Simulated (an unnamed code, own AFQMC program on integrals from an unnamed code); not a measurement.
# BSi (doublet): quantum Monte Carlo beside coupled cluster at distance Si1–B2 = 3.124 Å, 6-31G

Aim: compute BSi (doublet) with auxiliary-field quantum Monte Carlo on the same integrals as coupled cluster, and set the energies side by side.

The runs use the unnamed code, Gaussian basis, and an in-house AFQMC program on its integrals; all values are calculated; 6-31G, frozen cores.

The runs, in order: Full CI; PBE (unrestricted); r2SCAN (unrestricted); PBE0 (unrestricted); B3LYP (unrestricted); CCSD(T) on UHF; wB97M-V (unrestricted); Full CI in the symmetry of the determinant; B2PLYP (unrestricted); CCSDT(Q) on UHF; CCSDTQ on UHF; Phaseless AFQMC, CISD trial on UHF; Phaseless AFQMC, single-determinant trial on UHF; CCSD(T) on ROHF; Full CI; Full CI (quartet); CCSDT(Q) on ROHF; CCSDTQ on ROHF; Phaseless AFQMC, CISD trial on ROHF; Phaseless AFQMC, single-determinant trial on ROHF; Phaseless AFQMC, CISD trial on ROHF.

10 further runs of the same task are left out: 2 for a known fault of the program, 8 that didn't finish.

### 1 The system

The geometry derives from a PBE0/def2-TZVP stationary point (not a proven minimum). One bond is set to the value named and the two fragments are kept rigid.

2 atoms, charge 0, spin multiplicity 2.

Atoms are counted from 1 here; the program's logs count them from 0.

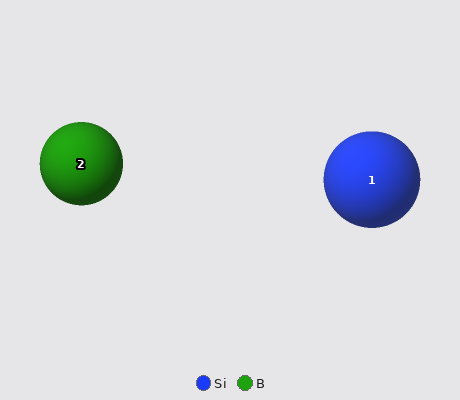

The structure; silicon blue, boron green; atoms are numbered from 1 in the order of the file.

### 2 Full CI

The input, in.yaml:

```yaml
crystal:
  periodic: [false, false, false]
  atoms:
    - {symbol: Si, position_ang: [0.000000, 0.000000, 0.000000]}
    - {symbol: B, position_ang: [0.000000, 0.000000, 3.124000]}
basis:
  gaussian: {orbitals: 6-31G}
magnetization: {spin_polarized: false, initial_magnetization: 1}
correlation: {method: fci, electrons: outside_noble_gas}
```

Launch:

```sh
$ dft run in.yaml --threads 1 --pin off --events-out ev --progress --plain --max-ram 24576MiB --backend cuda --devices 0, --max-vram 18GiB
```

The program printed, shortened:

```text
Functional definition: HF
  name "HF"
  cite "Fock, Z. Phys. 61, 126 (1930) doi:10.1007/BF01340294"
  parent pbe
[...]
448 factors; integrals over basis functions are off by at most 6.2e-8 eV
[...]
mean field -8525.76646558 eV, -313.3161386379 hartree, gradient 2.0e-6 eV, S^2 0.750000; 15 other end points of the search recorded, 0 dependent functions left out
[...]
determinant -8525.76646558 eV, -313.3161386379 hartree, with singles and doubles -8528.86620417 eV, -313.4300519302 hartree
determinant -8525.09646538 eV, -313.2915165848 hartree, with singles and doubles -8527.20128171 eV, -313.3688671583 hartree
determinant -8525.06927206 eV, -313.2905172486 hartree, with singles and doubles -8527.42120040 eV, -313.3769490211 hartree
determinant -8524.05609660 eV, -313.2532837373 hartree, with singles and doubles -8527.94294003 eV, -313.3961225988 hartree
unrestricted determinant -8526.90201122 eV, -313.3578691705 hartree, S^2 1.7663
6 core orbitals not correlated: weight in the atoms' cores, before any rotation towards them, 1.000 or more for the frozen orbitals, at most 0.000 for the correlated occupied ones
reference -8525.76646558 eV, -313.3161386379 hartree; 4, 3 occupied and 12, 13 virtual orbitals, 448 factors
state -8528.98440738 eV, -313.4343958178 hartree
Total energy: -8528.98440738 eV, -313.4343958178 hartree
```

Run time: 6.5 s. Hardware: 1 × NVIDIA H100 80GB HBM3 with 1 thread of AMD EPYC 7R13 (Zen 3), shared host; peak host memory 1.5 GiB.

From the report: 254,800 determinants, symmetry B1.

### 3 PBE (unrestricted)

The input, in.yaml:

```yaml
crystal:
  periodic: [false, false, false]
  atoms:
    - {symbol: Si, position_ang: [0.000000, 0.000000, 0.000000]}
    - {symbol: B, position_ang: [0.000000, 0.000000, 3.124000]}
basis:
  gaussian: {orbitals: 6-31G}
magnetization: {spin_polarized: true, initial_magnetization: 1}
hamiltonian: {xc: {name: PBE}}
output: {orbitals: {seedname: orbitals}}
```

Launch:

```sh
$ dft run in.yaml --threads 1 --pin off --events-out ev --progress --plain --max-ram 8192MiB --backend cpu
```

The program printed, shortened:

```text
Functional definition: PBE
  name "PBE"
  cite "Perdew, Burke & Ernzerhof, Phys. Rev. Lett. 77, 3865 (1996) doi:10.1103/PhysRevLett.77.3865"
  parent pbe
[...]
266 factors; integrals over basis functions are off by at most 1.2e-4 eV
[...]
mean field -8540.06033296 eV, -313.8414285754 hartree, gradient 9.6e-6 eV, S^2 1.577809; 17 other end points of the search recorded, 0 dependent functions left out
reference -8540.06036251 eV, -313.8414296613 hartree; 10, 9 occupied and 12, 13 virtual orbitals, 266 factors
Total energy: -8540.06036251 eV, -313.8414296613 hartree
```

Wall time 3.4 s (1 thread of AMD EPYC 7R13 (Zen 3), shared host); peak memory 1.5 GiB.

From the report: ⟨S²⟩ of the determinant 1.578 (pure doublet: 0.75). The determinant is far from a pure spin state, so its energy mixes those of several spin states (harmless only where they are near-degenerate, as at dissociation).

### 4 r2SCAN (unrestricted)

in.yaml: that of step 3 with these lines changed.

```diff
@@ -8,3 +8,2 @@
 magnetization: {spin_polarized: true, initial_magnetization: 1}
-hamiltonian: {xc: {name: PBE}}
-output: {orbitals: {seedname: orbitals}}
+hamiltonian: {xc: {name: r2SCAN}}
```

Launched as before.

The program printed, shortened:

```text
Functional definition: r2SCAN
  name "r2SCAN"
  cite "Furness, Kaplan, Ning, Perdew & Sun, J. Phys. Chem. Lett. 11, 8208 (2020) doi:10.1021/acs.jpclett.0c02405"
  cite "Furness, Kaplan, Ning, Perdew & Sun, J. Phys. Chem. Lett. 11, 9248 (2020) doi:10.1021/acs.jpclett.0c03077"
  parent r2scan
[...]
266 factors; integrals over basis functions are off by at most 1.2e-4 eV
[...]
mean field -8543.76723083 eV, -313.9776545597 hartree, gradient 5.5e-6 eV, S^2 1.638816; 14 other end points of the search recorded, 0 dependent functions left out
reference -8543.76724032 eV, -313.9776549085 hartree; 10, 9 occupied and 12, 13 virtual orbitals, 266 factors
Total energy: -8543.76724032 eV, -313.9776549085 hartree
```

Run time: 9.5 s. Hardware: 1 thread of AMD EPYC 7R13 (Zen 3), shared host; peak memory 1.5 GiB.

From the report: ⟨S²⟩ of the determinant 1.639 (pure doublet: 0.75). The determinant is far from a pure spin state, so its energy mixes those of several spin states (harmless only where they are near-degenerate, as at dissociation).

### 5 PBE0 (unrestricted)

in.yaml: that of step 4 with these lines changed.

```diff
@@ -8,2 +8,3 @@
 magnetization: {spin_polarized: true, initial_magnetization: 1}
-hamiltonian: {xc: {name: r2SCAN}}
+hamiltonian: {xc: {name: PBE0}}
+output: {orbitals: {seedname: orbitals}}
```

Same command.

The program printed, shortened:

```text
Functional definition: PBE0
  name "PBE0"
  cite "Adamo & Barone, J. Chem. Phys. 110, 6158 (1999) doi:10.1063/1.478522"
  cite "Perdew, Burke & Ernzerhof, Phys. Rev. Lett. 77, 3865 (1996) doi:10.1103/PhysRevLett.77.3865"
  parent pbe
[...]
266 factors; integrals over basis functions are off by at most 1.2e-4 eV
[...]
mean field -8540.66291281 eV, -313.8635729764 hartree, gradient 3.0e-6 eV, S^2 1.575757; 15 other end points of the search recorded, 0 dependent functions left out
reference -8540.66293500 eV, -313.8635737920 hartree; 10, 9 occupied and 12, 13 virtual orbitals, 266 factors
Total energy: -8540.66293500 eV, -313.8635737920 hartree
```

Run time: 3.4 s. Hardware: 1 thread of AMD EPYC 7R13 (Zen 3), shared host; peak memory 1.5 GiB.

From the report: ⟨S²⟩ of the determinant 1.576 (pure doublet: 0.75). The determinant is far from a pure spin state, so its energy mixes those of several spin states (harmless only where they are near-degenerate, as at dissociation).

### 6 B3LYP (unrestricted)

in.yaml: that of step 5 with these lines changed.

```diff
@@ -8,3 +8,2 @@
 magnetization: {spin_polarized: true, initial_magnetization: 1}
-hamiltonian: {xc: {name: PBE0}}
-output: {orbitals: {seedname: orbitals}}
+hamiltonian: {xc: {name: B3LYP}}
```

Launched as before.

The program printed, shortened:

```text
Functional definition: B3LYP
  name "B3LYP"
  cite "Stephens, Devlin, Chabalowski & Frisch, J. Phys. Chem. 98, 11623 (1994) doi:10.1021/j100096a001"
  cite "Becke, Phys. Rev. A 38, 3098 (1988) doi:10.1103/PhysRevA.38.3098"
  cite "Lee, Yang & Parr, Phys. Rev. B 37, 785 (1988) doi:10.1103/PhysRevB.37.785"
  cite "Vosko, Wilk & Nusair, Can. J. Phys. 58, 1200 (1980) doi:10.1139/p80-159"
[...]
266 factors; integrals over basis functions are off by at most 1.2e-4 eV
[...]
mean field -8545.74435120 eV, -314.0503123930 hartree, gradient 6.3e-6 eV, S^2 1.521586; 19 other end points of the search recorded, 0 dependent functions left out
reference -8545.74454640 eV, -314.0503195665 hartree; 10, 9 occupied and 12, 13 virtual orbitals, 266 factors
Total energy: -8545.74454640 eV, -314.0503195665 hartree
```

Run time: 3.2 s. Hardware: 1 thread of AMD EPYC 7R13 (Zen 3), shared host; peak memory 1.5 GiB.

From the report: ⟨S²⟩ of the determinant 1.522 (pure doublet: 0.75). The determinant is far from a pure spin state, so its energy mixes those of several spin states (harmless only where they are near-degenerate, as at dissociation).

### 7 CCSD(T) on UHF

in.yaml: that of step 6 with these lines changed.

```diff
@@ -8,2 +8,2 @@
 magnetization: {spin_polarized: true, initial_magnetization: 1}
-hamiltonian: {xc: {name: B3LYP}}
+correlation: {method: ccsd_t, electrons: outside_noble_gas, hamiltonian_folder: ham}
```

Launch:

```sh
$ dft run in.yaml --threads 1 --pin off --events-out ev --progress --plain --max-ram 24576MiB --backend cuda --devices 0, --max-vram 18GiB
```

The program printed, shortened:

```text
Functional definition: HF
  name "HF"
  cite "Fock, Z. Phys. 61, 126 (1930) doi:10.1007/BF01340294"
  parent pbe
[...]
266 factors; integrals over basis functions are off by at most 1.2e-4 eV
[...]
mean field -8526.90198730 eV, -313.3578682915 hartree, gradient 3.8e-6 eV, S^2 1.766340; 45 other end points of the search recorded, 0 dependent functions left out
determinant -8526.90198730 eV, -313.3578682915 hartree, with singles and doubles -8528.84544928 eV, -313.4292892020 hartree
[...]
second order -1.10143147 eV of doubles, -0.00000000 eV of singles
cycle   1  -1.97770679 eV  change   -3.6e-6 eV  update   5.1e-6
perturbative correction -0.07705496 eV, -0.0028317174 hartree
WARN: in the space of 8 natural orbitals, full CI finds another state of this spin 0.088 eV below this run's state, or below the method's energy where it doesn't find this run's state
WARN: the results are in doubt because among natural orbitals full CI differs from the method by +0.225 eV
Total energy: -8528.95674904 eV, -313.4333793928 hartree
In doubt: among natural orbitals full CI differs from the method by +0.225 eV
```

Wall time 27 s (1 × NVIDIA H100 80GB HBM3 with 1 thread of AMD EPYC 7R13 (Zen 3), shared host); peak host memory 1.5 GiB.

From the report: ⟨S²⟩ of the determinant 1.766 (pure doublet: 0.75); correlation -2.0548 eV; T1 0.047; largest double amplitude 0.15. The determinant is far from a pure spin state, so its energy mixes those of several spin states (harmless only where they are near-degenerate, as at dissociation). Mind the lines of doubt at the end of the log.

This run also writes the integrals to the folder ham.

### 8 wB97M-V (unrestricted)

in.yaml: that of step 7 with these lines changed.

```diff
@@ -8,2 +8,3 @@
 magnetization: {spin_polarized: true, initial_magnetization: 1}
-correlation: {method: ccsd_t, electrons: outside_noble_gas, hamiltonian_folder: ham}
+hamiltonian: {xc: {name: wB97M-V}}
+output: {orbitals: {seedname: orbitals}}
```

Launch:

```sh
$ dft run in.yaml --threads 1 --pin off --events-out ev --progress --plain --max-ram 8192MiB --backend cpu
```

The program printed, shortened:

```text
Functional definition: wB97M-V
  name "wB97M-V"
  cite "Mardirossian & Head-Gordon, J. Chem. Phys. 144, 214110 (2016) doi:10.1063/1.4952647"
  cite "Becke, J. Chem. Phys. 107, 8554 (1997) doi:10.1063/1.475007"
  cite "Vydrov & Van Voorhis, J. Chem. Phys. 133, 244103 (2010) doi:10.1063/1.3521275"
  # Of w^i u^j: cxij and so on, Table III.
[...]
  gx(w, u) = 1 - cx + cx01*u + cx10*w
[...]
266 factors; integrals over basis functions are off by at most 1.2e-4 eV
103 factors; integrals over basis functions are off by at most 1.0e-5 eV
[...]
mean field -8544.13377902 eV, -313.9911249571 hartree, gradient 1.7e-6 eV, S^2 1.534972; 11 other end points of the search recorded, 0 dependent functions left out
reference -8544.13380881 eV, -313.9911260520 hartree; 10, 9 occupied and 12, 13 virtual orbitals, 266 factors
Total energy: -8544.13380881 eV, -313.9911260520 hartree
```

It took 9 s on 1 thread of AMD EPYC 7R13 (Zen 3), shared host; peak memory 1.5 GiB.

From the report: ⟨S²⟩ of the determinant 1.535 (pure doublet: 0.75). The determinant is far from a pure spin state, so its energy mixes those of several spin states (harmless only where they are near-degenerate, as at dissociation).

### 9 Full CI in the symmetry of the determinant

The input, in.yaml:

```yaml
crystal:
  periodic: [false, false, false]
  atoms:
    - {symbol: Si, position_ang: [0.000000, 0.000000, 0.000000]}
    - {symbol: B, position_ang: [0.000000, 0.000000, 3.124000]}
basis:
  gaussian: {orbitals: 6-31G, occupation: {up: {"A1": 6, "B1": 2, "B2": 2}, down: {"A1": 7, "B1": 1, "B2": 1}}}
magnetization: {spin_polarized: false, initial_magnetization: 1}
correlation: {method: fci, electrons: outside_noble_gas}
```

Launch:

```sh
$ dft run in.yaml --threads 1 --pin off --events-out ev --progress --plain --max-ram 24576MiB --backend cuda --devices 0, --max-vram 18GiB
```

The program printed:

```text
Functional definition: HF
  name "HF"
  cite "Fock, Z. Phys. 61, 126 (1930) doi:10.1007/BF01340294"
  parent pbe
  exchange = exact_x
  correlation = 0
448 factors; integrals over basis functions are off by at most 6.2e-8 eV
Error: restricted open-shell determinants cannot hold 6 alpha and 7 beta electrons in irrep 0 (counted from 0)
```

Wall time 4.4 s (1 × NVIDIA H100 80GB HBM3 with 1 thread of AMD EPYC 7R13 (Zen 3), shared host); peak host memory 1.5 GiB.

The run was refused; it gives no energy for the table.

### 10 B2PLYP (unrestricted)

The input, in.yaml:

```yaml
crystal:
  periodic: [false, false, false]
  atoms:
    - {symbol: Si, position_ang: [0.000000, 0.000000, 0.000000]}
    - {symbol: B, position_ang: [0.000000, 0.000000, 3.124000]}
basis:
  gaussian: {orbitals: 6-31G}
magnetization: {spin_polarized: true, initial_magnetization: 1}
hamiltonian: {xc: {name: B2PLYP}}
correlation: {electrons: outside_noble_gas}
```

Launch:

```sh
$ dft run in.yaml --threads 1 --pin off --events-out ev --progress --plain --max-ram 8192MiB --backend cpu
```

The program printed, shortened:

```text
Functional definition: B2PLYP
  name "B2PLYP"
  cite "Grimme, J. Chem. Phys. 124, 034108 (2006) doi:10.1063/1.2148954"
  cite "Becke, Phys. Rev. A 38, 3098 (1988) doi:10.1103/PhysRevA.38.3098"
  cite "Lee, Yang & Parr, Phys. Rev. B 37, 785 (1988) doi:10.1103/PhysRevB.37.785"
[...]
266 factors; integrals over basis functions are off by at most 1.2e-4 eV
[...]
mean field -8539.95422557 eV, -313.8375292008 hartree, gradient 1.6e-6 eV, S^2 1.757750; 9 other end points of the search recorded, 0 dependent functions left out
6 core orbitals not correlated: weight in the atoms' cores, before any rotation towards them, 1.000 or more for the frozen orbitals, at most 0.000 for the correlated occupied ones
reference -8539.95434683 eV, -313.8375336569 hartree; 4, 3 occupied and 12, 13 virtual orbitals, 266 factors
second order -1.60625678 eV of doubles, -0.00000000 eV of singles
Total energy: -8540.38803616 eV, -313.8534714459 hartree
```

Run time: 2.5 s. Hardware: 1 thread of AMD EPYC 7R13 (Zen 3), shared host; peak memory 1.5 GiB.

From the report: ⟨S²⟩ of the determinant 1.758 (pure doublet: 0.75). The determinant is far from a pure spin state, so its energy mixes those of several spin states (harmless only where they are near-degenerate, as at dissociation).

(Continued in part 2 of 3.)
